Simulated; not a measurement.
# H_i (antibonding, by C) in SiC (P6_3mc): charge-transition levels and formation energies

Charge states of H_i (antibonding, by C) in SiC (P6_3mc), set against the band edges. Model: a cell of 108 host atoms with 1 H put in.

Main program and level: unnamed code; place-levels on r2SCAN runs: charge-transition levels and formation energies with image-charge correction and potential alignment at the atomic sites; PAW set soft_1.

**Measured values to reproduce.**

For SiC, 6H (bulk crystal, literature), “Charge spill-out and work function of few-layer graphene on SiC(0001)” (2018, arxiv:1806.04908) quotes earlier work: band gap (indirect gap, experimental literature value) 3.03 eV [Literature value cited in passing in the theory part; temperature and measurement method …].

This is a report of a sequence of runs, with most program output left out.

### 1. The starting structure

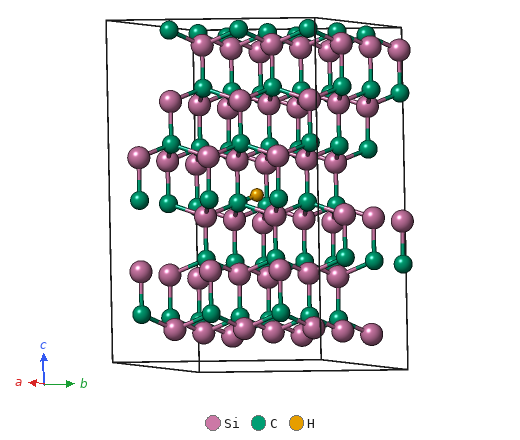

The starting structure, seen slightly off an axis (silicon pink, carbon teal, hydrogen orange).

The cell holds 109 atoms: 54 Si, 54 C and 1 H. Cell: a = 9.236 Å, b = 9.236 Å, c = 15.108 Å, α = 90.0°, β = 90.0°, γ = 120.0°. It derives from SiC (space group P6_3mc). Nearest the centre at fractional (0.491, 0.509, 0.566): H109 at 0.00 Å, C59 at 1.10 Å, Si51 at 1.84 Å, Si101 at 1.84 Å, Si53 at 1.84 Å, C57 at 2.27 Å, C23 at 2.27 Å, C71 at 2.27 Å.

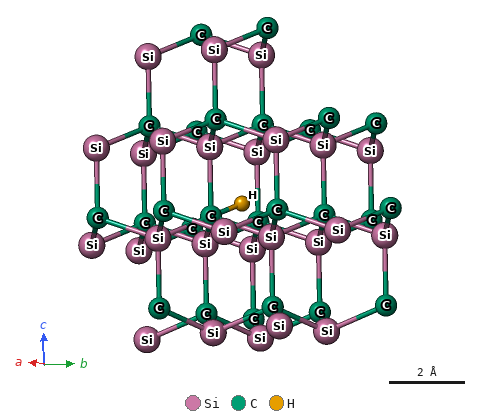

The atoms within 5 Å of the centre.

Screening for the image-charge correction: ε∞ = (7.09, 7.09, 7.35), ε0 = (10.43, 10.43, 10.95), computed on the host (DFPT, PBEsol, on the r2SCAN cell), and a cell off the functional's own equilibrium shifts the ionic part.

The cell's shortest repeat is 9.2 Å.

### 2. What was run first

A transition level is the Fermi level at which two charge states cost the same, so each charge needs its own total energy, at its own relaxed structure.

Each atom starts 0.05 Å or so off its site in a random direction: a symmetric start keeps its symmetry, and would miss off-centre moves and Jahn–Teller distortions. Forces are taken at one point at (¼, ¼, ¼). The cell holds 1 electron more than the neutral one, with a uniform background that keeps it neutral on the whole.

The sampling was tested on the host first: at the k-points planned (1x1x1 shifted 0.25 0.25 0.25) its energy lies -0.041 eV an atom from the dense-mesh value, a large miss, so this sampling is coarse for the host.

One state's input; the others differ in charge, spin, start and seed, and in occupations where the table says so.

File qm1.relax/input.yaml:

```yaml
crystal:
  lattice:
    - [9.23599493, 0.0, 0.0]
    - [-4.61799746, 7.99860624, 0.0]
    - [0.0, 0.0, 15.1078644]
  atoms:
    - { symbol: Si, position: [0.11111111, 0.22222222, 0.8329854] }
    - { symbol: Si, position: [0.22222222, 0.11111111, 0.3329854] }
    - { symbol: Si, position: [0.22222222, 0.11111111, 0.66650102] }
[... 7 atom lines left out ...]
    - { symbol: C, position: [0.22222222, 0.11111111, 0.54152848] }
[... 3 atom lines left out ...]
    - { symbol: Si, position: [0.22222222, 0.44444444, 0.66650102] }
[... 7 atom lines left out ...]
    - { symbol: C, position: [0.22222222, 0.44444444, 0.54152848] }
[... 21 atom lines left out ...]
    - { symbol: C, position: [0.44444444, 0.22222222, 0.70799668] }
[... 5 atom lines left out ...]
    - { symbol: Si, position: [0.55555556, 0.44444444, 0.66650102] }
[... 1 atom line left out ...]
    - { symbol: Si, position: [0.33333333, 0.33333333, 0.49972248] }
[... 2 atom lines left out ...]
    - { symbol: C, position: [0.33333333, 0.33333333, 0.37436694] }
    - { symbol: C, position: [0.44444444, 0.55555556, 0.70799668] }
[... 1 atom line left out ...]
    - { symbol: C, position: [0.55555556, 0.44444444, 0.54152848] }
[... 3 atom lines left out ...]
    - { symbol: Si, position: [0.55555556, 0.77777778, 0.66650102] }
[... 1 atom line left out ...]
    - { symbol: Si, position: [0.33333333, 0.66666667, 0.49972248] }
[... 5 atom lines left out ...]
    - { symbol: C, position: [0.55555556, 0.77777778, 0.54152848] }
[... 17 atom lines left out ...]
    - { symbol: Si, position: [0.66666667, 0.33333333, 0.49972248] }
[... 3 atom lines left out ...]
    - { symbol: C, position: [0.77777778, 0.55555556, 0.70799668] }
[... 5 atom lines left out ...]
    - { symbol: Si, position: [0.88888889, 0.77777778, 0.66650102] }
[... 1 atom line left out ...]
    - { symbol: Si, position: [0.66666667, 0.66666667, 0.49972248] }
[... 2 atom lines left out ...]
    - { symbol: C, position: [0.66666667, 0.66666667, 0.37436694] }
[... 2 atom lines left out ...]
    - { symbol: C, position: [0.88888889, 0.77777778, 0.54152848] }
[... 1 atom line left out ...]
    - { symbol: H, position: [0.490717, 0.509283, 0.565909] }
  host:
    repeats: [3, 3, 1]
    atoms:
      - { symbol: Si, position: [0.33333333, 0.66666667, 0.8329854] }
      - { symbol: Si, position: [0.66666667, 0.33333333, 0.3329854] }
      # ... 10 more atoms of the perfect host
total_charge: -1
basis:
  ecutwfc: 500
  xc_grid: 2
hamiltonian:
  xc: r2scan
  pseudopotentials: { kind: paw, paw: { folder: soft_1 } }
kpoints:
  mp_grid: { grid: [1, 1, 1], shift: [0.25, 0.25, 0.25] }
scf:
  occupations: { method: fixed }
  max_iter: 60
output:
  forces: true
  charged_corrections:
    epsilon: [7.09, 7.09, 7.35]
    static_epsilon: [10.43, 10.43, 10.95]
    defect_position: [0.490717, 0.509283, 0.565909]
relax:
  f_tol: 0.02
  max_steps: 80
  random_displacement: { amplitude: 0.05, seed: 3824 }
checkpoint:
  write: "../qm1.relax.run"
  compress: false
  write_wavefunctions: true
  write_every: 100000
```

The run is started by

```console
dft run input.yaml --threads 4 --pin off --max-ram 15073MiB --backend cpu --events-out ev --progress --plain --runs-dir out
```

Defect states can disperse in a cell of this size, so the energy is taken again at a 2×2×2 shifted mesh, on the relaxed structure.

The run of this state that the levels use, under r2SCAN:

File qm1.point/input.yaml:

```yaml
crystal:
  checkpoint: "../qm1.relax.run"
  host: checkpoint
total_charge: -1
basis:
  ecutwfc: 500
  xc_grid: 2
hamiltonian:
  xc: r2scan
  pseudopotentials: { kind: paw, paw: { folder: soft_1 } }
kpoints:
  mp_grid: { grid: [2, 2, 2], shift: [0.5, 0.5, 0.5] }
scf:
  occupations: { method: fermi_dirac, width: 0.01 }
  max_iter: 60
output:
  forces: true
  eigenvalues: true
  charged_corrections:
    epsilon: [7.09, 7.09, 7.35]
    static_epsilon: [10.43, 10.43, 10.95]
    defect_position: [0.490717, 0.509283, 0.565909]
  eigenstates: { localisation: true }
  populations: true
  band_densities: [{ bands: [v1, v1] }, { bands: [c1, c1] }]
  write_density: true
  write_potential: true
  volumetric_format: npy
checkpoint:
  read: "../qm1.relax.run"
  write: "../qm1.point.run"
  compress: false
  write_wavefunctions: false
  write_every: 100000
```

Relaxations under r2SCAN at one point at (¼, ¼, ¼); times on 4 threads of Arm Neoverse V2, shared host:

```tsv
charge	moment (μB)	occupations	outcome	steps	largest displacement against the far atoms (Å)	time
−1	0	fixed	converged	16	1.12	6.4 min
0	1	fixed	converged	6	0.13	7.1 min
+1	0	fixed	converged	6	0.12	2.9 min
−1	2	fixed	converged	20	1.07	19 min
```

Single points under r2SCAN at a 2×2×2 shifted mesh; times on 4 threads of Arm Neoverse V2, shared host:

```tsv
charge	moment (μB)	occupations	outcome	time
−1	0	fermi-dirac	converged	3.4 min
0	1	fermi-dirac	converged	7.7 min
+1	0	fermi-dirac	converged	3.1 min
−1	2	fermi-dirac	converged	7.9 min
```

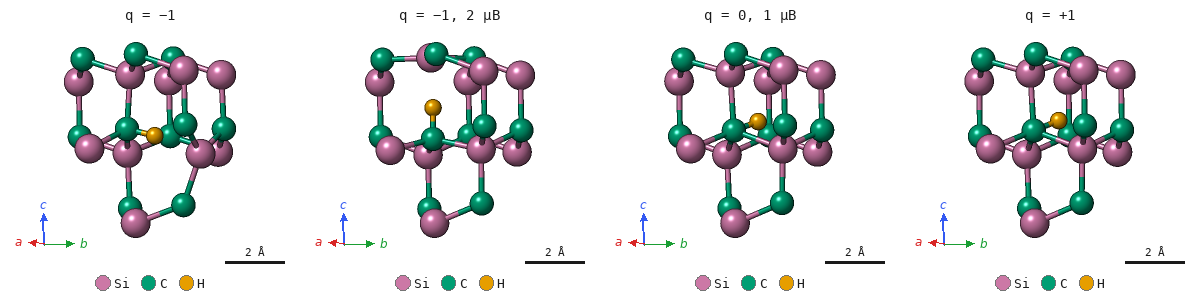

The structures near the centre after relaxation with r2SCAN, by charge.

Distances (Å) from H109 to the nearest atoms after relaxation with r2SCAN:

```tsv
charge	moment (μB)	1.	2.	3.	4.	5.	6.
−1	0	C 1.08	Si 1.82	Si 2.31	Si 2.37	Si 2.41	C 2.44
−1	2	C 1.08	Si 1.72	Si 2.33	Si 2.36	Si 2.39	C 2.48
0	1	C 1.10	Si 1.94	Si 1.98	Si 2.01	C 2.22	C 2.25
+1	0	C 1.11	Si 1.95	Si 1.98	Si 1.98	C 2.22	C 2.24
```

### 3. Placing the levels, r2SCAN

A charged cell interacts with its images and the background, and its potential has another zero than the host's. place-levels removes the first by a point-charge model, screened by the static dielectric constant since the ions have relaxed around the charge, and the second by comparing potentials at atoms far from the defect.

The host is a run of the defect-free crystal in the same cutoffs, grids and k-points, so that basis and sampling errors cancel in part in the differences. The host is run in a cell of 12 atoms on a matching mesh. Its band edges are searched through the zone by a band path, so the gap is smaller than, or equal to, that on the mesh. Chemical potentials are energies per atom of H (H2 molecule), run with the same functional and cutoff.

File levels.point.yaml:

```yaml
host:
  run: host.point.run
states: [qm1.point.run, q0_M1.point.run, qp1.point.run, qm1_M2.point.run]
geometry_from:
  qm1.point.run: qm1.relax.run
  q0_M1.point.run: q0_M1.relax.run
  qp1.point.run: qp1.relax.run
  qm1_M2.point.run: qm1_M2.relax.run
  host.point.run: host.relax.run
chemical_potentials:
  H:
    energy: -15.945394
    dataset: "<sha256 of the dataset>"
epsilon: [7.09, 7.09, 7.35]
static_epsilon: [10.43, 10.43, 10.95]
vertical:
  - { from: qm1.point.run, to: qm1.point_neutral.run }
  - { from: qp1.point.run, to: qp1.point_neutral.run }
  - { from: qm1_M2.point.run, to: qm1_M2.point_neutral.run }
```

The run is started by

```console
dft place-levels levels.point.yaml -- --threads 4 --pin off --max-ram 15073MiB
```

The job ended after 0.53 s (4 threads of Arm Neoverse V2, shared host).

Levels between the charges placed, in eV above the valence top:

```tsv
	gap (eV)	(+1/0)	(0/−1)
r2SCAN	2.37	2.42	2.11
```

Corrections by state:

```tsv
charge	moment (μB)	image terms and alignment (eV)	band filling (eV)	ε used	over the lowest of its charge, as the program ranks them, band filling apart (eV)
+1	0.0	0.188	-	principal values (10.43, 10.43, 10.95)	0.000
0	1.0	0.000	-0.041	-	0.000
−1	0.0	0.105	-	principal values (10.43, 10.43, 10.95)	0.000
−1	2.0	0.032	-	principal values (10.43, 10.43, 10.95)	0.210
```

The charged structures listed were also run neutral, and place-levels reads from each pair, by the potential or the spins, how wide the charge is by which they differ; that can be the carrier of either run.

```tsv
charge	rms radius (Å)	spread where it is widest against the cell (Å)	wide from (Å)	reading
+1	6.3	3.54	1.39	wide
−1	2.8	1.73	1.39	wide
```

The neutral runs of these pairs need not share the spin of the lowest neutral state, and very wide values only mean spread over the cell.

From the program's caveats on the states, each cut to its opening words:

- charge +1, −1, −1 (2 μB): how wide its charge is, is not read beside other atoms or cores, and a band state would take no correction
- charge 0 (1 μB): a band-filling correction moves a carrier to the host's band edge, which changes its energy by -0.041 eV
- charge 0 (1 μB): its sublattices stand up to 0.0194 Å off the host's, which by the two runs' forces adds about +0.02 eV to its energy against the host's, and moves the band [...]
- charge 0 (1 μB): its moments are held at its close (magnetization.spin_locking), by a field of 0.047 eV a Bohr magneton, and its energy and levels are of the state that this [...]
- charge 0 (1 μB), −1 (2 μB): flagged: stability check not made
- charge −1 (2 μB): its alignment with the host at atomic sites is doubtful: the mean over the far sites moves by -0.1707 eV from their farther parts to their nearer, more than [...]
- charge −1 (2 μB): its sublattices stand up to 0.0225 Å off the host's, which by the two runs' forces adds about +0.02 eV to its energy against the host's, and moves the band [...]
- charge −1 (2 μB): its moments are held at its close (magnetization.spin_locking), by a field of 0.183 eV a Bohr magneton, and its energy and levels are of the state that this [...]

The host's formation energy from the elements is -0.356 eV per atom; it sets how far the chemical potentials can move.

Limit set by the element alone; other compounds of these elements are not counted. Chemical potentials from the elements' reference states: C 0.00 eV, Si -0.71 eV, H 0.00 eV. Formation energies (C-rich), with the Fermi level at the valence top and at the conduction bottom (gap 2.37 eV):

```tsv
charge	at valence top (eV)	at conduction bottom (eV)	correction included (eV)
+1	1.15	3.52	0.19
0	3.57	3.57	-0.04
−1	5.68	3.31	0.10
```

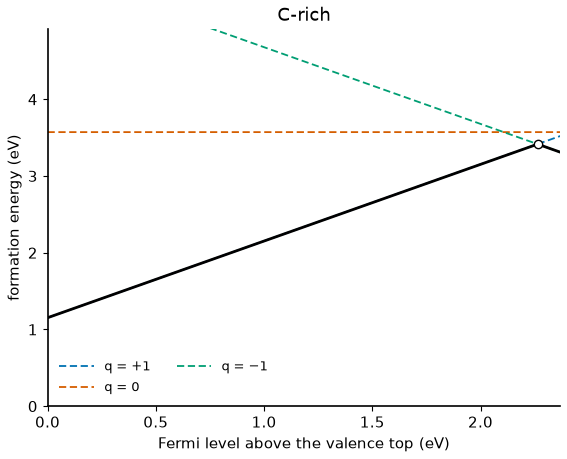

Formation energy against Fermi level; the thick line follows the lowest charge state and circles mark the transition levels.

Limit set by the element alone; other compounds of these elements are not counted. Chemical potentials from the elements' reference states: Si 0.00 eV, C -0.71 eV, H 0.00 eV. Formation energy by charge state (Si-rich; gap 2.37 eV):

```tsv
charge	at valence top (eV)	at conduction bottom (eV)	correction included (eV)
+1	1.15	3.52	0.19
0	3.57	3.57	-0.04
−1	5.68	3.31	0.10
```

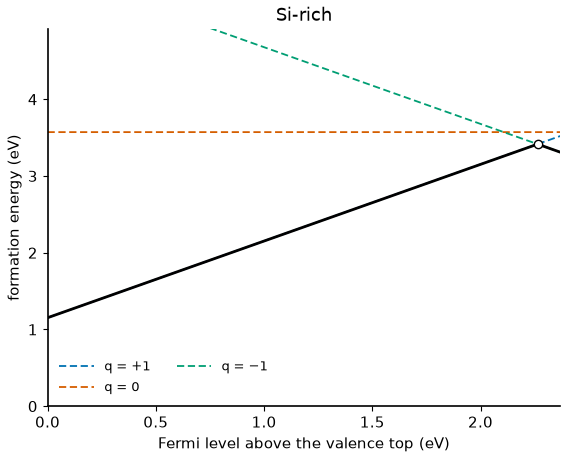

Formation energy against Fermi level; the thick line follows the lowest charge state and circles mark the transition levels.

The charge transition levels (eV, zero at the valence-band top of the host):

```tsv
	conduction bottom	valence top
H_i (antibonding, by C)	2.37	0.00
```

```tsv
	level	energy (eV)
H_i (antibonding, by C)	(+1/−1)	2.26
```

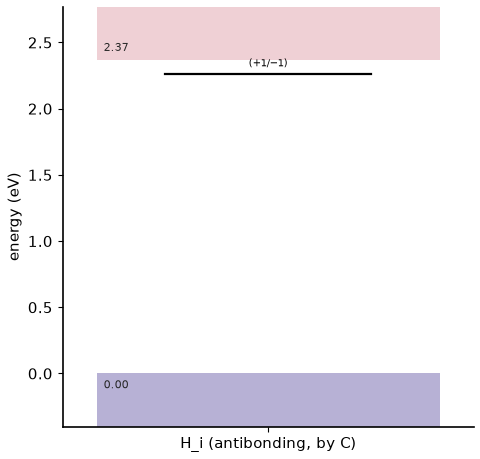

Charge transition levels. Shaded: valence and conduction bands.

### 4. Effect of the sampling

The relaxations' own energies give the levels at their sampling, for comparison.

File levels.relax_mesh.yaml:

```yaml
host:
  run: host.relax.run
states: [qm1.relax.run, q0_M1.relax.run, qp1.relax.run, qm1_M2.relax.run]
chemical_potentials:
  H:
    energy: -15.945394
    dataset: "<sha256 of the dataset>"
```

The run is started by

```console
dft place-levels levels.relax_mesh.yaml -- --threads 4 --pin off --max-ram 15073MiB
```

Wall time 0.16 s (4 threads).

Levels between neighbouring charges, in eV above the valence top:

```tsv
	gap (eV)	(+1/0)	(0/−1)
one point at (¼, ¼, ¼)	2.38	2.43	2.29
a 2×2×2 shifted mesh	2.37	2.42	2.11
```

Going from one point at (¼, ¼, ¼) to a 2×2×2 shifted mesh moves formation energies against the elements by up to 0.16 eV; band-filling terms, which differ between samplings, are in these energies.

### 5. A changed set-up

In this try the input is made faulty on purpose, to show what that does.

A choice is tested by changing it alone.

levels.try0.yaml is levels.point.yaml with these lines changed:

```diff
-epsilon: [7.09, 7.09, 7.35]
-static_epsilon: [10.43, 10.43, 10.95]
+epsilon: 1.0001
+static_epsilon: 1.0001
```

The run is started by

```console
dft place-levels levels.try0.yaml -- --threads 4 --pin off --max-ram 15073MiB
```

Elapsed: 0.51 s, on 4 threads of Arm Neoverse V2, shared host.

The change: no screening of the image charge.

Levels in eV above the valence top; the changed ones are not the defect's:

```tsv
	gap (eV)	(+1/0)	(0/−1)
changed	2.37	1.70	2.37
as set up	2.37	2.42	2.11
```

The largest shift is 0.71 eV, band-filling terms included.

### 6. Summary of results

| Item | Value |
| --- | --- |
| gap of the host | 2.37 eV (r2SCAN) |
| level (plus 1/0) | 2.42 eV above the valence top, past the conduction bottom, not a change between lowest states (2.46 eV above the valence top without the band-filling term) |
| level (0/minus 1) | 2.11 eV above the valence top, not a change between lowest states (2.07 eV above the valence top without the band-filling term) |
| level (plus 1/minus 1) | 2.26 eV above the valence top |
| lowest of the charges placed, just above the valence top (0.02 eV) | +1 |
| lowest of the charges placed, just below the conduction bottom (0.02 eV) | −1 |
| lowest formation energy at mid-gap of the charges run, C-rich | 2.34 eV |
| lowest formation energy at mid-gap of the charges run, Si-rich | 2.34 eV |
| standing of these levels | doubtful, see below |

Of the charges placed (−1, 0 and +1), the lowest changes at 2.26 eV (+1/−1) above the valence top, in a gap of 2.37 eV. A neutral run at a charged structure lies 0.45 eV below the neutral state placed. Unless it holds a band carrier, charge 0 isn't at its lowest here, and with that energy the steps would read (+1/0) 1.97 eV and (0/−1) 2.55 eV, which can change which charges are lowest. (+1/−1) passes over charge 0, which lies 0.16 eV above the two there; a lower structure or spin state of it, if missed, would change that. Charges above +1 and below −1 were not placed, so these runs say nothing of levels that involve them. States placed: +1 at 0 μB; 0 at 1 μB; −1 at 0 μB and 2 μB. Other spin states or structures, where not listed, weren't placed. The program finds carriers beyond a band edge of the host and adds a band-filling term at charge 0 (-0.04 eV); steps to such a charge show no bound level, and a defect level inside a band would be read the same way. At charge −1 the atom put in ends up to 1.1 Å from its starting place, so the name tells the start alone and the levels can join different sites. H is taken at its element; compounds, which aren't counted here, bound the chemical potentials and would shift these formation energies. Going from one point at (¼, ¼, ¼) to a 2×2×2 shifted mesh moves formation energies against the elements by up to 0.16 eV; band-filling terms, which differ between samplings, are in these energies. The program doubts the alignment of potentials for at least one state, a sign that the cell is small. Keep in mind: r2SCAN makes the gap too small and tends to spread out bound carriers; force components of up to 0.21 eV/Å remain in a run at the final settings.

Calculation against experiment:

| quantity | measured | r2SCAN |
| --- | --- | --- |
| band gap (least gap of the host) (eV) | 3.03 | 2.37 (-0.66 eV) |

Measured values from arxiv:1806.04908 (2018).

**Verdict.** The band gap is off by -0.66 eV: a clear miss. Local and semilocal functionals usually give gaps below the measured ones. Zero-point and thermal motion shift the measured gap.

[Logs are printed without paths, hosts, clocks, repeated set-up lines and the standing remarks that a program may print on its own settings, such as how far it seeks lower states.]

[Hosts, paths, dates, database ids (printed as entryN), source tags and the programs' standing remarks are cut or masked in the printed files.]

[Where a table of states has a column of steps, it counts the stored structures, which are thinned; the runs took as many ionic steps or more.]

[A defect's name tells the site on which it was built; relaxed atoms can leave that site.]

[For some hosts the program warned that the k-mesh of the response run may be too coarse for force constants and the static dielectric constant; such warnings are not shown here.]
